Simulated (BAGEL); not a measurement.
# CH6Si (methylsilane): B3LYP/def2-TZVP (density fitting with cc-pvqz-jkfit)

What is the energy change on altering one bond length of CH6Si (methylsilane) at B3LYP/def2-TZVP (density fitting with cc-pvqz-jkfit)? 

The calculation is run with BAGEL 1.2.2.

2 further runs of the same task are left out: 2 set aside as unsound or not needed.

**The experiment to reproduce.**

NIST CCCBDB quotes, for the gas: dipole moment 0.74 D.

The results are compared with them further down.

### Step 1. Starting point

The species is CH6Si (8 atoms), meant as a singlet with charge 0. SMILES: `C[SiH3]`. The coordinates come from a PBE0-D4/def2-TZVP relaxation.

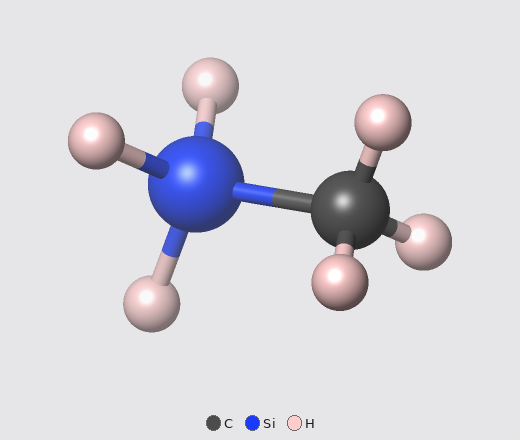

Viewed from a chosen angle; carbon dark grey, silicon blue, hydrogen pink.

### Step 2. The energy at B3LYP/def2-TZVP (density fitting with cc-pvqz-jkfit)

calc.json

```json
{ "bagel": [

{
  "title": "molecule",
  "basis": "def2-tzvp.json",
  "df_basis": "cc-pvqz-jkfit",
  "angstrom": true,
  "geometry": [
    { "atom": "C", "xyz": [   -0.181500,    0.239740,   -0.940300 ] },
    { "atom": "Si", "xyz": [    0.162420,   -0.214550,    0.841500 ] },
    { "atom": "H", "xyz": [   -1.240470,    0.112510,   -1.175580 ] },
    { "atom": "H", "xyz": [    0.395470,   -0.391420,   -1.619800 ] },
    { "atom": "H", "xyz": [    0.086600,    1.280720,   -1.133860 ] },
    { "atom": "H", "xyz": [   -0.624960,    0.646220,    1.765390 ] },
    { "atom": "H", "xyz": [    1.605560,   -0.040010,    1.159870 ] },
    { "atom": "H", "xyz": [   -0.203110,   -1.633210,    1.102780 ] }
  ]
},
{
  "title": "ks",
  "xc_func": "b3lyp"
},
{
  "title": "print",
  "file": "orbitals.molden",
  "orbitals": true
}

]}
```

The basis set def2-TZVP is read from a file made from the Basis Set Exchange's data (not shown).

Started as:

```console
$ BAGEL_NUM_THREADS=1 BAGEL calc.json > calc.out
```

The log of the run:

```text
* using 1 threads per process

  ===============================================================
  ===============================================================

  *** Geometry ***

  { "atom" : "C", "xyz" : [     -0.342985,      0.453043,     -1.776909 ] },
  { "atom" : "Si", "xyz" : [      0.306929,     -0.405441,      1.590205 ] },
  { "atom" : "H", "xyz" : [     -2.344149,      0.212613,     -2.221524 ] },
  { "atom" : "H", "xyz" : [      0.747330,     -0.739677,     -3.060978 ] },
  { "atom" : "H", "xyz" : [      0.163650,      2.420210,     -2.142685 ] },
  { "atom" : "H", "xyz" : [     -1.181003,      1.221179,      3.336104 ] },
  { "atom" : "H", "xyz" : [      3.034069,     -0.075608,      2.191837 ] },
  { "atom" : "H", "xyz" : [     -0.383822,     -3.086320,      2.083952 ] },

  Number of auxiliary basis functions:      560

  Since a DF basis is specified, we compute 2- and 3-index integrals:
    o Being stored without compression. Storage requirement is 0.048 GB

  Number of basis functions:      104
  Number of electrons      :       26

    * METHOD: MOLECULE                             0.36

  *** Kohn-Sham DFT ***

    * Removing 12740 points whose weight is below 1.00e-10
    * Grid points: 106508

  === Nuclear Repulsion ===
    62.8486559842

       - DIIS with orbital gradients will be used.

  === KS iteration (b3lyp / def2-tzvp.json) ===
      0       -256.72276085          0.17112534           0.37
      1       -202.78246471          0.20677273           0.38
      2       -225.72263510          0.17229304           0.38
      3       -328.60563578          0.08274757           0.38
      4       -330.75269048          0.03860046           0.37
      5       -331.17583086          0.01632236           0.38
      6       -331.25912618          0.00166977           0.38
      7       -331.26010687          0.00056241           0.40
      8       -331.26018988          0.00007861           0.39
      9       -331.26019230          0.00001237           0.39
     10       -331.26019235          0.00000115           0.38
     11       -331.26019235          0.00000044           0.39
     12       -331.26019235          0.00000024           0.40
     13       -331.26019235          0.00000004           0.38
     14       -331.26019235          0.00000001           0.40
    * SCF iteration converged.

    * Permanent dipole moment:
           (    0.058336,    -0.077041,     0.302214) a.u.

    * METHOD: KS                                   6.41

    * METHOD: PRINT                                0.03

  ===============================================================
```

Run time: 7.2 s. Hardware: 1 thread of Arm Neoverse V1, shared host; peak memory 0.51 GiB.

### Step 3. The distorted shape at the same level

job.json

```json
{ "bagel": [

{
  "title": "molecule",
  "basis": "def2-tzvp.json",
  "df_basis": "cc-pvqz-jkfit",
  "angstrom": true,
  "geometry": [
    { "atom": "C", "xyz": [      -0.456629,       0.603163,      -2.365704 ] },
    { "atom": "Si", "xyz": [       0.162420,      -0.214550,       0.841500 ] },
    { "atom": "H", "xyz": [      -1.515599,       0.475933,      -2.600984 ] },
    { "atom": "H", "xyz": [       0.120341,      -0.027997,      -3.045204 ] },
    { "atom": "H", "xyz": [      -0.188529,       1.644143,      -2.559264 ] },
    { "atom": "H", "xyz": [      -0.624960,       0.646220,       1.765390 ] },
    { "atom": "H", "xyz": [       1.605560,      -0.040010,       1.159870 ] },
    { "atom": "H", "xyz": [      -0.203110,      -1.633210,       1.102780 ] }
  ]
},

{
  "title": "ks",
  "xc_func": "b3lyp"
},

{
  "title": "print",
  "file": "orbitals.molden",
  "orbitals": true
}

]}
```

The basis set def2-TZVP is read from a file made from the Basis Set Exchange's data (not shown).

Started as:

```console
$ BAGEL_NUM_THREADS=1 BAGEL job.json > job.out
```

The log of the run:

```text
* using 1 threads per process

  ===============================================================
  ===============================================================

  *** Geometry ***

  { "atom" : "C", "xyz" : [     -0.862904,      1.139813,     -4.470533 ] },
  { "atom" : "Si", "xyz" : [      0.306929,     -0.405441,      1.590205 ] },
  { "atom" : "H", "xyz" : [     -2.864067,      0.899383,     -4.915147 ] },
  { "atom" : "H", "xyz" : [      0.227412,     -0.052907,     -5.754602 ] },
  { "atom" : "H", "xyz" : [     -0.356268,      3.106980,     -4.836308 ] },
  { "atom" : "H", "xyz" : [     -1.181003,      1.221179,      3.336104 ] },
  { "atom" : "H", "xyz" : [      3.034069,     -0.075608,      2.191837 ] },
  { "atom" : "H", "xyz" : [     -0.383822,     -3.086320,      2.083952 ] },

  Number of auxiliary basis functions:      560

  Since a DF basis is specified, we compute 2- and 3-index integrals:
    o Being stored without compression. Storage requirement is 0.048 GB

  Number of basis functions:      104
  Number of electrons      :       26

    * METHOD: MOLECULE                             0.35

  *** Kohn-Sham DFT ***

    * Removing 10826 points whose weight is below 1.00e-10
    * Grid points: 108422

  === Nuclear Repulsion ===
    47.4635564406

       - DIIS with orbital gradients will be used.

  === KS iteration (b3lyp / def2-tzvp.json) ===
      0       -249.56306993          0.14000604           0.39
      1       -176.44616415          0.19761867           0.39
      2       -217.39545875          0.15060826           0.40
      3       -328.08292650          0.06993142           0.40
      4       -330.43952315          0.03799997           0.40
      5       -330.86252250          0.02314081           0.39
      6       -331.11787024          0.00158793           0.38
      7       -331.11891861          0.00049211           0.38
      8       -331.11900470          0.00012579           0.39
      9       -331.11901031          0.00004807           0.38
     10       -331.11901144          0.00000590           0.38
     11       -331.11901145          0.00000386           0.39
     12       -331.11901146          0.00000028           0.39
     13       -331.11901146          0.00000004           0.40
     14       -331.11901146          0.00000001           0.40
    * SCF iteration converged.

    * Permanent dipole moment:
           (   -0.021718,     0.028684,    -0.112497) a.u.

    * METHOD: KS                                   6.50

    * METHOD: PRINT                                0.03

  ===============================================================
```

It took 7.2 s on 1 thread of Arm Neoverse V1, shared host; peak memory 0.52 GiB.

### Step 4. Summary of results

At B3LYP/def2-TZVP (density fitting with cc-pvqz-jkfit):

| quantity | value |
| --- | --- |
| first shape: total energy | -331.26019 Eh |
| first shape: dipole moment | 0.81 D |
| first shape: HOMO energy | -9.00 eV |
| first shape: LUMO energy | 0.42 eV |
| first shape: HOMO–LUMO gap | 9.43 eV |
| distorted shape: total energy | -331.11901 Eh |
| distorted shape: dipole moment | 0.30 D |
| distorted shape: HOMO energy | -6.31 eV |
| distorted shape: LUMO energy | -3.25 eV |
| distorted shape: HOMO–LUMO gap | 3.06 eV |
| energy change with the C1–Si2 bond stretched from 1.871 to 3.367 Å | 3.842 eV |

**Reading.** One bond (distorted shape) is far stretched, which a spin-restricted single reference describes badly; a broken-symmetry solution may lie lower. With the C1–Si2 bond stretched from 1.871 to 3.367 Å the energy rises by 3.84 eV (371 kJ/mol). The first shape isn't relaxed at this level, so the change isn't measured from a minimum. A restricted reference can't describe the breaking bond well at this length. The measured dipole moment is 0.74 D (NIST CCCBDB); the computed value is 0.07 D (9 %) too high.
